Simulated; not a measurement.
## Cu_Al (+1) in a 54-atom cell of AlN (F-43m)

One charge state (+1) of a substitutional impurity in AlN (F-43m), run in a cell of 54 host atoms with 1 Al taken out and 1 Cu put in.

Main program and level: unnamed code; plane-wave PAW DFT, r2SCAN; relaxation and single points of a defect supercell at fixed charge in a uniform background.

## (1) The structure

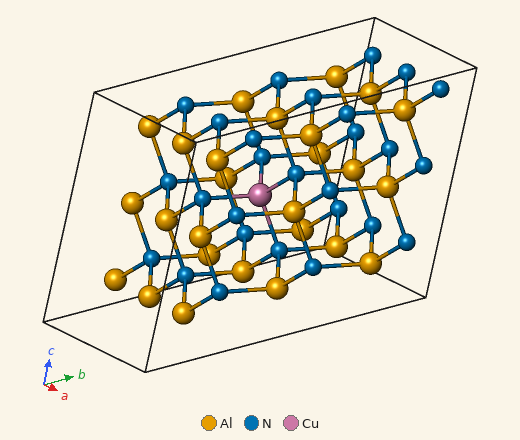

The cell as given, slightly off an axis (aluminium orange, nitrogen blue, copper pink).

The cell holds 54 atoms: 26 Al, 27 N and 1 Cu. Cell: a = 9.269 Å, b = 9.269 Å, c = 9.269 Å, α = 60.0°, β = 60.0°, γ = 60.0°. It derives from AlN (space group F-43m). Nearest the centre at fractional (0.333, 0.667, 0.667): Cu35 at 0.00 Å, N34 at 1.89 Å, N30 at 1.89 Å, N18 at 1.89 Å, N36 at 1.89 Å, Al23 at 3.09 Å, Al31 at 3.09 Å, Al5 at 3.09 Å. The cell carries charge +1.

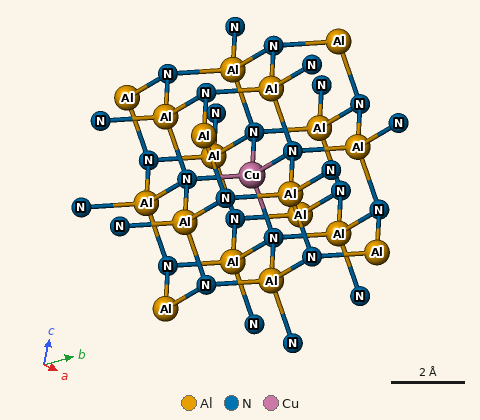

The atoms within 5 Å of the centre.

Structure file:

```xyz
54
Lattice="0.0000 6.5542 6.5542 6.5542 0.0000 6.5542 6.5542 6.5542 0.0000" Properties=species:S:1:pos:R:3 pbc="T T T"
Al    0.0000    0.0000    0.0000
N     1.0924    1.0924    1.0924
Al    2.1847    2.1847    0.0000
N     3.2771    3.2771    1.0924
Al    4.3695    4.3695    0.0000
N     5.4618    5.4618    1.0924
Al    2.1847    0.0000    2.1847
N     3.2771    1.0924    3.2771
Al    4.3695    2.1847    2.1847
N     5.4618    3.2771    3.2771
Al    6.5542    4.3695    2.1847
N     7.6466    5.4618    3.2771
Al    4.3695    0.0000    4.3695
N     5.4618    1.0924    5.4618
Al    6.5542    2.1847    4.3695
N     7.6466    3.2771    5.4618
Al    8.7389    4.3695    4.3695
N     9.8313    5.4618    5.4618
Al    0.0000    2.1847    2.1847
N     1.0924    3.2771    3.2771
Al    2.1847    4.3695    2.1847
N     3.2771    5.4618    3.2771
Al    4.3695    6.5542    2.1847
N     5.4618    7.6466    3.2771
Al    2.1847    2.1847    4.3695
N     3.2771    3.2771    5.4618
Al    4.3695    4.3695    4.3695
N     5.4618    5.4618    5.4618
Al    6.5542    6.5542    4.3695
N     7.6466    7.6466    5.4618
Al    4.3695    2.1847    6.5542
N     5.4618    3.2771    7.6466
Al    6.5542    4.3695    6.5542
N     7.6466    5.4618    7.6466
Cu    8.7389    6.5542    6.5542
N     9.8313    7.6466    7.6466
Al    0.0000    4.3695    4.3695
N     1.0924    5.4618    5.4618
Al    2.1847    6.5542    4.3695
N     3.2771    7.6466    5.4618
Al    4.3695    8.7389    4.3695
N     5.4618    9.8313    5.4618
Al    2.1847    4.3695    6.5542
N     3.2771    5.4618    7.6466
Al    4.3695    6.5542    6.5542
N     5.4618    7.6466    7.6466
Al    6.5542    8.7389    6.5542
N     7.6466    9.8313    7.6466
Al    4.3695    4.3695    8.7389
N     5.4618    5.4618    9.8313
Al    6.5542    6.5542    8.7389
N     7.6466    7.6466    9.8313
Al    8.7389    8.7389    8.7389
N     9.8313    9.8313    9.8313
```

Screening for the image-charge correction: ε∞ = 4.64, ε0 = 8.51, computed on the host (DFPT, PBEsol, on the r2SCAN cell), and a cell off the functional's own equilibrium shifts the ionic part.

The cell's shortest repeat is 9.3 Å.

Spin is on, and the cell's moment is fixed at 3 μB.

## (2) Relaxation, r2SCAN

Each atom starts 0.05 Å or so off its site in a random direction: a symmetric start keeps its symmetry, and would miss off-centre moves and Jahn–Teller distortions. Forces are taken at one point at (¼, ¼, ¼). The cell holds 1 electron fewer than the neutral one, with a uniform background that keeps it neutral on the whole. The moment is locked at 3 μB to get this spin state; other moments, where tried, are runs of their own.

qp1_M3.relax/input.yaml

```yaml
crystal:
  lattice:
    - [0.0, 6.55418986, 6.55418986]
    - [6.55418986, 0.0, 6.55418986]
    - [6.55418986, 6.55418986, 0.0]
  atoms:
    - { symbol: Al, position: [0.0, 0.0, 0.0] }
    - { symbol: "N", position: [0.08333333, 0.08333333, 0.08333333] }
    - { symbol: Al, position: [0.0, 0.0, 0.33333333] }
    - { symbol: "N", position: [0.08333333, 0.08333333, 0.41666667] }
    - { symbol: Al, position: [0.0, 0.0, 0.66666667] }
    - { symbol: "N", position: [0.08333333, 0.08333333, 0.75] }
    - { symbol: Al, position: [0.0, 0.33333333, 0.0] }
    - { symbol: "N", position: [0.08333333, 0.41666667, 0.08333333] }
    - { symbol: Al, position: [0.0, 0.33333333, 0.33333333] }
    - { symbol: "N", position: [0.08333333, 0.41666667, 0.41666667] }
    - { symbol: Al, position: [0.0, 0.33333333, 0.66666667] }
    - { symbol: "N", position: [0.08333333, 0.41666667, 0.75] }
    - { symbol: Al, position: [0.0, 0.66666667, 0.0] }
    - { symbol: "N", position: [0.08333333, 0.75, 0.08333333] }
    - { symbol: Al, position: [0.0, 0.66666667, 0.33333333] }
    - { symbol: "N", position: [0.08333333, 0.75, 0.41666667] }
    - { symbol: Al, position: [0.0, 0.66666667, 0.66666667] }
    - { symbol: "N", position: [0.08333333, 0.75, 0.75] }
    - { symbol: Al, position: [0.33333333, 0.0, 0.0] }
    - { symbol: "N", position: [0.41666667, 0.08333333, 0.08333333] }
    - { symbol: Al, position: [0.33333333, 0.0, 0.33333333] }
    - { symbol: "N", position: [0.41666667, 0.08333333, 0.41666667] }
    - { symbol: Al, position: [0.33333333, 0.0, 0.66666667] }
    - { symbol: "N", position: [0.41666667, 0.08333333, 0.75] }
    - { symbol: Al, position: [0.33333333, 0.33333333, 0.0] }
    - { symbol: "N", position: [0.41666667, 0.41666667, 0.08333333] }
    - { symbol: Al, position: [0.33333333, 0.33333333, 0.33333333] }
    - { symbol: "N", position: [0.41666667, 0.41666667, 0.41666667] }
    - { symbol: Al, position: [0.33333333, 0.33333333, 0.66666667] }
    - { symbol: "N", position: [0.41666667, 0.41666667, 0.75] }
    - { symbol: Al, position: [0.33333333, 0.66666667, 0.0] }
    - { symbol: "N", position: [0.41666667, 0.75, 0.08333333] }
    - { symbol: Al, position: [0.33333333, 0.66666667, 0.33333333] }
    - { symbol: "N", position: [0.41666667, 0.75, 0.41666667] }
    - { symbol: Cu, position: [0.33333333, 0.66666667, 0.66666667], spin: 3.0 }
    - { symbol: "N", position: [0.41666667, 0.75, 0.75] }
    - { symbol: Al, position: [0.66666667, 0.0, 0.0] }
    - { symbol: "N", position: [0.75, 0.08333333, 0.08333333] }
    - { symbol: Al, position: [0.66666667, 0.0, 0.33333333] }
    - { symbol: "N", position: [0.75, 0.08333333, 0.41666667] }
    - { symbol: Al, position: [0.66666667, 0.0, 0.66666667] }
    - { symbol: "N", position: [0.75, 0.08333333, 0.75] }
    - { symbol: Al, position: [0.66666667, 0.33333333, 0.0] }
    - { symbol: "N", position: [0.75, 0.41666667, 0.08333333] }
    - { symbol: Al, position: [0.66666667, 0.33333333, 0.33333333] }
    - { symbol: "N", position: [0.75, 0.41666667, 0.41666667] }
    - { symbol: Al, position: [0.66666667, 0.33333333, 0.66666667] }
    - { symbol: "N", position: [0.75, 0.41666667, 0.75] }
    - { symbol: Al, position: [0.66666667, 0.66666667, 0.0] }
    - { symbol: "N", position: [0.75, 0.75, 0.08333333] }
    - { symbol: Al, position: [0.66666667, 0.66666667, 0.33333333] }
    - { symbol: "N", position: [0.75, 0.75, 0.41666667] }
    - { symbol: Al, position: [0.66666667, 0.66666667, 0.66666667] }
    - { symbol: "N", position: [0.75, 0.75, 0.75] }
  host:
    repeats: [3, 3, 3]
    atoms:
      - { symbol: Al, position: [0.0, 0.0, 0.0] }
      - { symbol: "N", position: [0.25, 0.25, 0.25] }
total_charge: 1
basis:
  ecutwfc: 500
  xc_grid: 2
hamiltonian:
  xc: r2scan
  pseudopotentials: { kind: paw, paw: { folder: soft_1 } }
kpoints:
  mp_grid: { grid: [1, 1, 1], shift: [0.25, 0.25, 0.25] }
magnetization:
  spin_polarized: true
  initial_magnetization: 3
  spin_locking: { lock_magnetization: hard }
scf:
  occupations: { method: fixed }
  max_iter: 60
output:
  forces: true
  charged_corrections:
    epsilon: 4.64
    static_epsilon: 8.51
    defect_position: [0.333333, 0.666667, 0.666667]
relax:
  f_tol: 0.02
  max_steps: 80
  random_displacement: { amplitude: 0.05, seed: 8994 }
checkpoint:
  write: "../qp1_M3.relax.run"
  compress: false
  write_wavefunctions: true
  write_every: 100000
```

Run with:

```console
$ dft run input.yaml --threads 4 --pin off --max-ram 7536MiB --backend cpu --events-out ev --progress --plain --runs-dir out
```

Numbers of over 12 decimals in the logs are rounded to 6 here.

The log of the run:

```text
[... repeated set-up lines and file paths are left out, and long positions are rounded to six places ...]
Warning: This run holds its total moment fixed (magnetization.spin_locking.lock_magnetization: hard) and mixes its density by anderson or broyden (scf.mixing.algorithm, typed or taken by auto). [...]
Engine: dft, aarch64-unknown-linux-gnu
Pseudopotentials: kind: paw
Pseudopotential: Al, paw, valence charge 3, recommended cutoff 500 eV (meta_gga), soft_1/Al.paw
Pseudopotential: N, paw, valence charge 5, recommended cutoff 500 eV (meta_gga), soft_1/N.paw
Pseudopotential: Cu, paw, valence charge 19, recommended cutoff 500 eV (meta_gga), soft_1/Cu.paw
Functional definition: r2SCAN
  parameter k0 = 0.174
  parameter k1 = 0.065
  parameter a1 = 4.9479
  exchange = r2scan_x(k0 = k0, k1 = k1, a1 = a1)
  correlation = r2scan_c
Crystal: 54 atoms, lattice volume = 563.102 Å³
Basis set: ecut = 500 eV, 14331 PW (Γ), exchange–correlation on 144×144×144 points (8 copies of the dense FFT grid, shifted against one another)
Bands: 171, of which v1, the nominal top of the filled ones, is band 116 counted from 1 (115 counted from 0)
Symmetry: 1 space group operations
k-points: 1
Non-local potential: Al, projectors of the file, l = 0: 2, l = 1: 2, l = 2: 1
Non-local potential: N, projectors of the file, l = 0: 2, l = 1: 2, l = 2: 1
Non-local potential: Cu, projectors of the file, l = 0: 3, l = 1: 2, l = 2: 3, l = 3: 1
PAW form: soft (Blöchl's): semilocal exchange-correlation on the pseudo side does not see the compensation charge
PAW frozen core: Al, regenerated for the run's functional (the file was generated under x = pbe(κ = 0.804, μ = 0.219515), c = pbe(β = 0.066725))
PAW frozen core: N, regenerated for the run's functional (the file was generated under x = pbe(κ = 0.804, μ = 0.219515), c = pbe(β = 0.066725))
PAW frozen core: Cu, regenerated for the run's functional (the file was generated under x = pbe(κ = 0.804, μ = 0.219515), c = pbe(β = 0.066725))
PAW one-centre angular grid: Al, 302 points (default); XC on 160 Gauss nodes
PAW one-centre angular grid: N, 302 points (default); XC on 160 Gauss nodes
PAW one-centre angular grid: Cu, 590 points (default); XC on 160 Gauss nodes
Initial density: superposition of atomic densities (chi_scale 0.1, normalization cell, long waves kept (reshape's long-wave potential 0.24 eV rms))
Starting moments: Σ|m| = 3 μB on 1 of 54 sites
Initial wavefunctions: pseudopotential atomic-orbital guess
Functional: x = r2scan, c = r2scan; τ floored in thin density (d = 2e-4 eV/Å³)
SCF iter   1: F=—  HF=-31182.756257 eV  |F-HF|=—  |Δ(HF+E_count)|=         —  Δρ=7.94e-2 (↑7.82e-2 ↓7.94e-2)  dr2=1.29e2  dr2_τ=3.72e0  dr2_m=7.97e0  M=3.000 μB ∫|m|=3.005 μB  β_m=1.20  ethr=3.10e-3  ⟨swp⟩=5.0  Hψ=1101  notcnv=0  defer=100
preconditioner: auto → Resta (q_TF=auto, 2.352 Å⁻¹)  ε∞=3.5  [insulator: Δε(μ)=0.529 eV  Ē_g=14.920 eV  n_scr=136 (ndim 8)  ℏωp=23.4 eV  f_vac=0.000  ε∞_Penn≈3.5]
spin=Collinear: Resta preconditioning applied to the charge; magnetization (m = ρ↑ − ρ↓) channel mixes plain (no charge-response kernel on spin).
SCF iter   2: F=—  HF=-31153.303367 eV  |F-HF|=—  |Δ(HF+E_count)|=    2.95e1  Δρ=3.68e-2 (↑3.68e-2 ↓3.58e-2)  dr2=3.60e1  dr2_τ=2.94e-1  dr2_m=3.40e-2  M=3.000 μB ∫|m|=3.131 μB  β_m=1.20  ethr=3.10e-3  ⟨swp⟩=3.0  Hψ=603  notcnv=0  defer=104  κ⁻¹=1.0e0(r=1)
SCF iter   3: F=—  HF=-31153.969291 eV  |F-HF|=—  |Δ(HF+E_count)|=   6.66e-1  Δρ=1.96e-2 (↑1.86e-2 ↓1.96e-2)  dr2=5.88e0  dr2_τ=5.47e-2  dr2_m=4.68e-2  M=3.000 μB ∫|m|=3.218 μB  β_m=1.20  ethr=3.10e-3  ⟨swp⟩=3.0  Hψ=485  notcnv=0  defer=105  κ⁻¹=1.2e-1(r=2)
SCF iter   4: F=—  HF=-31155.613312 eV  |F-HF|=—  |Δ(HF+E_count)|=    1.64e0  Δρ=1.53e-2 (↑1.34e-2 ↓1.53e-2)  dr2=2.05e0  dr2_τ=2.85e-2  dr2_m=1.88e-1  M=3.000 μB ∫|m|=3.141 μB  β_m=1.20  ethr=2.54e-3  ⟨swp⟩=2.0  Hψ=523  notcnv=0  defer=105  κ⁻¹=3.4e-2(r=3)
SCF iter   5: F=—  HF=-31155.611118 eV  |F-HF|=—  |Δ(HF+E_count)|=   2.19e-3  Δρ=1.16e-2 (↑8.89e-3 ↓1.16e-2)  dr2=1.05e0  dr2_τ=1.42e-2  dr2_m=8.42e-2  M=3.000 μB ∫|m|=3.160 μB  β_m=1.20  ethr=8.89e-4  ⟨swp⟩=2.0  Hψ=364  notcnv=0  defer=106  κ⁻¹=7.8e-3(r=4)
SCF iter   6: F=—  HF=-31156.069288 eV  |F-HF|=—  |Δ(HF+E_count)|=   4.58e-1  Δρ=2.48e-3 (↑1.60e-3 ↓2.48e-3)  dr2=5.42e-2  dr2_τ=7.36e-4  dr2_m=2.44e-3  M=3.000 μB ∫|m|=3.130 μB  β_m=1.20  ethr=4.56e-4  ⟨swp⟩=2.0  Hψ=527  notcnv=0  defer=105  κ⁻¹=6.4e-4(r=5)
SCF iter   7: F=—  HF=-31156.073537 eV  |F-HF|=—  |Δ(HF+E_count)|=   4.25e-3  Δρ=1.48e-3 (↑8.81e-4 ↓1.48e-3)  dr2=1.62e-2  dr2_τ=1.97e-4  dr2_m=1.08e-3  M=3.000 μB ∫|m|=3.132 μB  β_m=1.20  ethr=2.35e-5  ⟨swp⟩=2.0  Hψ=357  notcnv=0  defer=107  κ⁻¹=9.8e-5(r=6)
SCF iter   8: F=—  HF=-31156.073279 eV  |F-HF|=—  |Δ(HF+E_count)|=   2.58e-4  Δρ=4.74e-4 (↑4.31e-4 ↓4.74e-4)  dr2=2.22e-3  dr2_τ=4.05e-5  dr2_m=5.12e-5  M=3.000 μB ∫|m|=3.133 μB  β_m=1.20  ethr=7.01e-6  ⟨swp⟩=2.0  Hψ=409  notcnv=0  defer=107  κ⁻¹=9.3e-6(r=7)
SCF iter   9: F=—  HF=-31156.074138 eV  |F-HF|=—  |Δ(HF+E_count)|=   8.59e-4  Δρ=4.59e-4 (↑1.98e-4 ↓4.59e-4)  dr2=1.63e-3  dr2_τ=8.32e-6  dr2_m=1.46e-4  M=3.000 μB ∫|m|=3.131 μB  β_m=1.20  ethr=9.61e-7  ⟨swp⟩=2.0  Hψ=445  notcnv=0  defer=107  κ⁻¹=4.0e-6(r=8)
[...]
relax step   6: F+E_penalty+E_count = -31158.06033020 eV  Δ(F+E_penalty+E_count) = -2.708e-8 eV  max|allowed force component| = 1.898e-2 eV/Å  Δτ_max = 0.0000 Å  (2 SCF iters, accepted)
NSCF: frozen V_eff on 1 k-points
the band table was solved once a step of the walk had ended and its energy, with any forces and stress, was formed, with the checks that follow a solve (1969 applications of the Hamiltonian). They found nothing against the state; [...]
iter 1 solved again at ethr=2.78e-11 eV; its pass at ethr=3.10e-3 eV (dr2=6.42e-8 eV) is discarded
SCF iter   1: F=—  HF=-31158.060330 eV  |F-HF|=—  |Δ(HF+E_count)|=         —  Δρ=2.15e-6 (↑2.08e-6 ↓2.15e-6)  dr2=6.41e-8  dr2_τ=6.28e-10  dr2_m=1.09e-9  M=3.000 μB ∫|m|=3.172 μB  β_m=1.20  ethr=2.78e-11  ⟨swp⟩=1.0  Hψ=952  notcnv=0
SCF iter   2: F=-31158.060330 eV  HF=-31158.060330 eV  |F-HF|=2.70e-8  |Δ(HF+E_count)|=   2.14e-8  Δρ=1.57e-6 (↑1.54e-6 ↓1.57e-6)  dr2=3.66e-8  dr2_τ=3.31e-10  dr2_m=2.37e-10  M=3.000 μB ∫|m|=3.172 μB  ethr=2.78e-11  ⟨swp⟩=3.0  Hψ=653  notcnv=0
SCF 7 converged in 2 iterations: F = -31158.060330 eV  dr2 = 3.66e-8
NSCF: frozen V_eff on 1 k-points
the band table was solved once a step of the walk had ended and its energy, with any forces and stress, was formed, with the checks that follow a solve (1325 applications of the Hamiltonian). They found nothing against the state; [...]
SCF converged after 2 iterations
Stability not checked: this state was not tested for a lower state beside it, because the mixer in use, unlike msr1, does not test its closes by its own steps (another_mixer; see scf.mixing.algorithm and scf.lower_state_search)
Magnetization: 3.0000 μB (117.0000 up, 114.0000 down)
Absolute magnetization: 3.1809 μB (∫|ρ↑−ρ↓|, with the PAW one-centre terms)
Spin contamination: 0.0140 ħ² per cell (⟨S²⟩ above its minimum at these occupations)
Per-site moments (μB) at R_I (Å): [(5.169023872097198e-5, 0.778825), (5.6240521726199105e-5, 0.776679), (6.20993516582089e-5, 0.778725), [... 51 left out ...]
Free energy (F): -31158.060330 eV
Harris-Foulkes:  -31158.060330 eV  (|F-HF|=2.70e-8)
Internal energy: -31158.060330 eV  (E = F + TS)
E sigma→0 (E₀):  -31158.060330 eV
Fermi energy:    6.870755 (↑ 6.870755, ↓ 6.780995) eV
--- Per-component energies (eV) ---
  E_band       = -251.459962
  E_kinetic    = 4475.437807
  E_local      = -13114.316328  (includes V_loc(G=0)·N_el)
  E_nonlocal   = 2051.470947
  E_hartree    = 5403.416796
  E_xc         = -2613.291980
  E_vxc        = -3221.993134  (∫ρ·V_xc dr)
  E_paw        = -17677.708422  (= ΣΔE_a)
  E_vpaw       = -1421.896368  (= ΣTr[D̂ρ^β])
  E_aug_tail   = 0.000189  (compensation charges beyond the density's cutoff)
  E_vtau       = 173.006275  (kinetic-family band-sum trace: ∫τ·v_τ [+ j·A + Jᵃ·Aᵃ] dr)
  E_ewald      = -9680.407173
  E_core_change = -2.662167  (= ΣΔE_core)
  E_smearing   = -0.000000  (= −TS)
  E_closure    = -0.000000  (closes the sum)
  E_deformation_potential = 17.222839  (in the stress; not in F)
  Σ components = -31158.060330   (vs F -31158.060330, Δ=0.00e0)
--- Forces (eV/Å), atoms counted from 1 ---
  atom   1  Al     0.00973790     0.00816080    -0.00824554
  atom   2  N      0.00237932     0.00142757     0.00157543
  [... 2 atoms left out ...]
  atom   5  Al     0.00206492    -0.00855142    -0.00906528
  [... 7 atoms left out ...]
  atom  13  Al     0.01187321    -0.00369189    -0.01092615
  [... 4 atoms left out ...]
  atom  18  N     -0.01157269     0.00211883     0.00994729
  [... 4 atoms left out ...]
  atom  23  Al     0.00130274     0.00758806     0.01449739
  [... 6 atoms left out ...]
  atom  30  N     -0.00106094    -0.00436074     0.00459469
  atom  31  Al     0.00640979     0.00744722     0.00037792
  [... 2 atoms left out ...]
  atom  34  N      0.00977922     0.00668855    -0.01417875
  atom  35  Cu     0.01000763     0.00043848     0.01566966
  atom  36  N     -0.01356426    -0.01046680    -0.01255178
  [... 16 atoms left out ...]
  atom  53  Al    -0.00141471     0.00331579     0.01917782
  [... 1 atom left out ...]
  max |Σ_I F_I| component: 2.15e-2 eV/Å
--- Charged-cell corrections in eV (Makov–Payne, q = +1.000 e, ε = 8.510) ---
  F (periodic)     = -31158.060330  (uncorrected; the corrections below are reported, never added to it)
  E_corr1          = +0.295917  (monopole, q²α_M/2εL)
  F Makov-Payne    = -31157.764413  (F + E_corr1; no measured alignment; for a localised charge, not one spread in a band: unchecked)
  no potential alignment in this run, which stands beside a crystal: run the host's input off dft write-host-input, and read the two finished runs by dft place-levels (neither reads a slab, a wire or a sheet, whose cell leaves a vacuum)
--- Band table (eV) ---
  k-point 0 ↑: bands = ["-110.6845", "-66.5028", "-66.4387", "-66.4362", [... 163 left out ...] "18.0271", "18.0682", "18.8201", "19.0284"]
  k-point 0 ↓: bands = ["-109.3053", "-65.1242", "-65.1106", "-65.1101", [... 163 left out ...] "18.1117", "18.1518", "18.8704", "19.0399"]
--- Relaxed structure (6 steps of the walk, 6 accepted, 0 SCFs on fresh bases) ---
  F+E_penalty+E_count = -31158.06033020 eV   max|allowed force component| = 1.898e-2 eV/Å
  atoms:
    - { symbol: Al, position: [-0.001315, 0.001052, 5.4882024848316026e-5] }
    - { symbol: N, position: [0.082575, 0.084226, 0.083270] }
    [... 2 atoms left out ...]
    - { symbol: Al, position: [-0.000864, 0.005449, 0.664108] }
    [... 7 atoms left out ...]
    - { symbol: Al, position: [-0.000835, 0.664990, 0.004473] }
    [... 4 atoms left out ...]
    - { symbol: N, position: [0.073287, 0.754017, 0.753116] }
    [... 4 atoms left out ...]
    - { symbol: Al, position: [0.330255, 0.004718, 0.664385] }
    [... 6 atoms left out ...]
    - { symbol: N, position: [0.418994, 0.408362, 0.753132] }
    - { symbol: Al, position: [0.330297, 0.665238, 0.003798] }
    [... 2 atoms left out ...]
    - { symbol: N, position: [0.419085, 0.754021, 0.407322] }
    - { symbol: Cu, position: [0.332015, 0.666906, 0.666154] }
    - { symbol: N, position: [0.418342, 0.753370, 0.752465] }
    [... 16 atoms left out ...]
    - { symbol: Al, position: [0.669671, 0.665257, 0.664413] }
    [... 1 atom left out ...]
```

Elapsed: 93 s, on 4 threads of Arm Neoverse V2, shared host; peak memory 1.9 GiB; 6.1 min of CPU time.

The steps of the relaxation:

```csv
step,energy less that of the first step (eV),largest force component (eV/Å)
1,0.0000,2.3508
2,-1.4875,1.0482
3,-1.9827,0.0690
4,-1.9832,0.0819
5,-1.9858,0.0190
6,-1.9858,0.0190
```

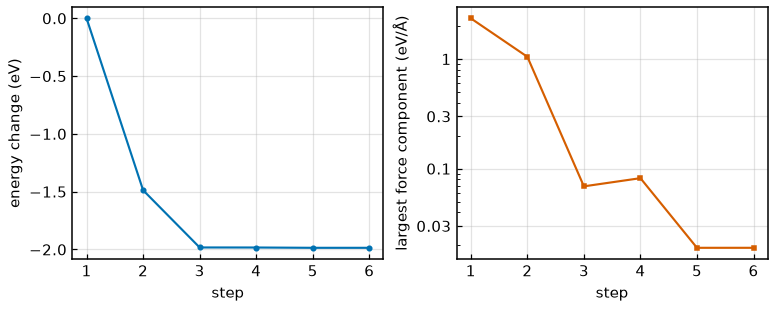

Energy and largest force along the relaxation.

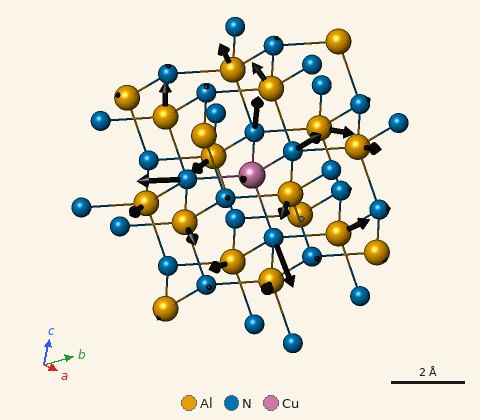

Displacements in the relaxation from the typed sites near the centre, exaggerated, the mean shift taken out; the longest in the cell stands for 0.07 Å.

The atoms that moved most (Å, from the sites as typed, ahead of the random displacement, the mean shift of all atoms taken out):

```csv
atom,dx,dy,dz,length
N34,-0.039,-0.039,0.043,0.070
N18,0.043,-0.039,-0.039,0.069
N30,-0.038,0.043,-0.038,0.069
N36,0.034,0.034,0.034,0.059
Al17,-0.027,-0.019,-0.019,0.038
Al25,0.031,0.015,-0.016,0.038
Al5,0.015,-0.016,0.031,0.038
Al33,-0.019,-0.019,-0.026,0.038
```

The largest force component ends at 0.0190 eV/Å, within the tolerance of 0.02 eV/Å. The energy fell by 1.99 eV, counted from the randomly displaced start.

Neighbours of Cu35 at the end:

```csv
atom,distance (Å)
N30,1.957
N18,1.958
N34,1.959
N36,1.961
Al29,3.108
Al17,3.109
Al33,3.109
Al13,3.111
Al47,3.111
Al25,3.111
Al51,3.112
Al5,3.112
Al21,3.112
Al31,3.114
Al53,3.114
Al23,3.115
```

[end of part 1 of 2]

[Logs are printed without paths, hosts, clocks, repeated set-up lines and the standing remarks that a program may print on its own settings, such as how far it seeks lower states.]

[Hosts, paths, dates, database ids (printed as entryN), source tags and the programs' standing remarks are cut or masked in the printed files.]

[A defect's name tells the site on which it was built; relaxed atoms can leave that site.]

[For some hosts the program warned that the k-mesh of the response run may be too coarse for force constants and the static dielectric constant; such warnings are not shown here.]
